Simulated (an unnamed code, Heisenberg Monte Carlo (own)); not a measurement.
## RbFeO2: checking a spin model with pencil and paper

The couplings of RbFeO2 come from one DFT run. What ordering temperature do they give in mean field, and can the program's values be reproduced by hand?

Main program and level: unnamed code; LDA with U = 4.5 eV on Fe d; plane-wave spin-polarised DFT, collinear, default PAW files, exchange couplings from one run's states.

In doubt: warnings of the run leave room for a lower electronic state (unnamed code), so energies may not be the lowest and differences between runs may mislead; couplings from runs with rigid moments are approximate, which bears on exchange couplings and what follows from them.

### 1. Starting point

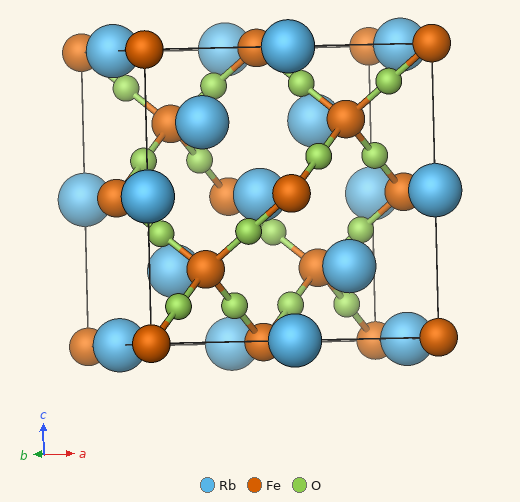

The starting structure, seen slightly off an axis (rubidium blue, iron orange, oxygen green). This picture shows the conventional cell, with its axes. Bonds to atoms that aren't drawn are left out. Some periodic images of atoms are drawn too.

### 2. The couplings

input.yaml

```yaml
crystal:
  lattice:
    - [0.0, 4.2965015, 4.2965015]
    - [4.2965015, 0.0, 4.2965015]
    - [4.2965015, 4.2965015, 0.0]
  atoms:
    - { symbol: Rb, position: [0.5, 0.5, 0.5] }
    - { symbol: Rb, position: [0.25, 0.25, 0.25] }
    - { symbol: Fe, position: [0.75, 0.75, 0.75], spin: 3.5 }
    - { symbol: Fe, position: [0.0, 0.0, 0.0], spin: -3.5 }
    - { symbol: O, position: [0.87500033, 0.87500033, 0.374999] }
    - { symbol: O, position: [0.87500033, 0.374999, 0.87500033] }
    - { symbol: O, position: [0.374999, 0.87500033, 0.87500033] }
    - { symbol: O, position: [0.87500033, 0.87500033, 0.87500033] }
magnetization:
  spin_polarized: true
kpoints:
  mp_grid: { grid: [6, 6, 6] }
  band_path:
    path:
      - [0.0, 0.0, 0.0]
      - [-0.5, -0.5, 0.0]
      - [-0.375, -0.375, 0.25]
      - [-0.375, 0.0, 0.375]
      - [0.0, 0.0, 0.0]
      - [0.0, 0.0, 0.5]
      - [-0.5, -0.25, 0.25]
    npoints: 11
hamiltonian:
  xc: lda
  hubbard:
    sites: [{ species: Fe, l: d, u_eff: 4.5, starting_ns: occupation_matrices }]
    projectors: ortho-atomic
scf:
  occupations: { method: fermi_dirac, width: 0.1 }
  lower_state_search: "off"
output:
  write_bands: true
  eigenstates:
    nscf_kmesh: { grid: [6, 6, 6] }
    top_band: c74
    exchange_couplings: { magnetic: [{ species: Fe }] }
checkpoint:
  read: ground.run
```

Run with:

```bash
$ dft run input.yaml --threads 4 --pin off --max-ram 8192MiB --backend cpu --events-out ev --progress --plain --runs-dir out
```

Numbers of over 12 decimals in the logs are rounded to 6 here.

The log of the run:

```text
[...]
k-point 0 ↑: bands = [... 33 lower, 3.7785, 4.1989, 4.1989, 4.1989, 6.8814, 7.9101, 7.9101, 8.5180, ... 8 higher]
  k-point 1 ↑: bands = [... 33 lower, 3.7698, 4.2005, 4.2892, 4.2892, 7.2144, 7.9124, 7.9124, 8.3738, ... 8 higher]
  k-point 2 ↑: bands = [... 33 lower, 3.7722, 4.2039, 4.4074, 4.4074, 7.7678, 7.9176, 7.9176, 8.3671, ... 8 higher]
  k-point 15 ↓: bands = [... 33 lower, 3.9130, 4.3208, 4.4356, 4.5050, 7.7217, 7.9541, 7.9770, 8.1454, ... 8 higher]
Occupation matrices written to <dir>
[key lines of the parts left out:]
SCF converged after 16 iterations
Magnetization: 0.0000 μB (37.0000 up, 37.0000 down)
Free energy (F): -17398.268544 eV
Fermi energy:    5.950489 eV
```

Run time: 2.6 min. Hardware: 4 threads of Arm Neoverse V1, shared host; peak memory 1.8 GiB; 10 min of CPU time.

This run about the antiferromagnetic state, at constrained moments, gave the couplings below. The convention is E = −Σ J_ij e_i·e_j over ordered pairs of unit vectors, so every pair counts twice and J > 0 favours parallel moments. The Fe atoms that carry the moments see the same couplings, so one of them stands for all; s is +1 for neighbours whose moment is parallel in this state and −1 for opposed ones.

```csv
distance (Å),neighbours z,s,J (meV)
3.72,4,-1,-48
6.08,12,+1,0.141
```

Shells beyond 6.08 Å are left out: from this cut on the running sum stays, over the next shells, within 2.5 % of the sum out to 10.5 Å, so closeness to the program's value is partly built in; the exercise shows the formula.

### 3. Mean-field temperature

Replace the neighbours of one spin by their thermal mean, ⟨e_j⟩ = s_j m ẑ. Since each pair enters the energy twice, the spin feels E = −h e_z with h = 2 J₀ m and J₀ = Σ z s J. A classical unit vector in this field has m = L(h/k_BT), and the Langevin function starts as L(x) ≈ x/3. A solution with m ≠ 0 first appears where 2 J₀/(3 k_BT) = 1.

| distance (Å) | z × s × J | term (meV) | running J₀ (meV) | 2 J₀/3k_B (K) |
| --- | --- | --- | --- | --- |
| 3.72 | 4 × (-1) × (-48) | 192 | 192 | 1485 |
| 6.08 | 12 × (+1) × (0.141) | 1.69 | 194 | 1499 |

With k_B = 0.08617 meV/K: T = 2 × 193.7 / (3 × 0.08617) = 1499 K. The program, summing all shells, gives 1500 K.

### 4. Energies of other orders

The energy of a collinear order is −Σ z s J a spin, with the signs s of that order. Summed by program over every pair out to 10.5 Å, against the free energies of self-consistent runs at a smearing of 0.1 eV (meV a magnetic atom, above «antiferro +−»; q in fractions of the reciprocal vectors of the smallest cell):

| typed order | from the couplings | self-consistent | largest moment (μB) |
| --- | --- | --- | --- |
| antiferro q=(0,0,1/2) +−+− | 97.9 | 103 | 3.55 |
| antiferro q=(0,1/2,1/2) +−+− | 195 | 214 | 3.60 |
| ferro ++ | 385 | 467 | 3.70 |

### 5. What came out

```
J₀ from the table                     : 194 meV
mean-field temperature by hand        : 1499 K
mean-field temperature of the program : 1500 K
```

In words: The table gives J₀ = 194 meV and a mean-field temperature of 1499 K, 0.12 % from the program's value. Summed by distance, the neighbours at 3.72 Å support the order most, with 192 meV. The couplings miss the energies of the other orders by up to 18 %; leaving out the last 1 Å of pairs moves the sums by up to 0.0198 meV. Fluctuations lower the estimate: 845 K by Tyablikov, 902 K by Monte Carlo (own code), smoothed heat-capacity peak and 1002 K by its susceptibility peak, against 1500 K in mean field.

To bear in mind: In sibling runs with other settings (the kind of rotation and the functional; 1 of 4 at rigid moments) the mean-field temperature, where this order stays the lowest by its couplings, runs from 1428 to 1677 K. This exercise is set only for crystals whose listed pairs give the program's mean-field value within 4 %, so that agreement is no test of the method. Temperatures are for classical spins of fixed length. The cell is a computed entry of a database, at its computed volume; whether it is the phase that this substance takes at low temperature was not checked, so the results belong to this structure alone. The program's own search for lower states was off in the run that this rests on.

[Logs and program files are shortened in this print: banners, set-up blocks, solver, clock and traceback lines can be left out without a mark of their own.]

[Logs are printed without paths, hosts, clocks, repeated set-up lines and the standing remarks that a program may print on its own settings, such as how far it seeks lower states.]

[Hosts, paths, dates, database ids (printed as entryN), source tags and the programs' standing remarks are cut or masked in the printed files.]

[Where a cell is said to come from a database of computed structures, the database is the Materials Project.]
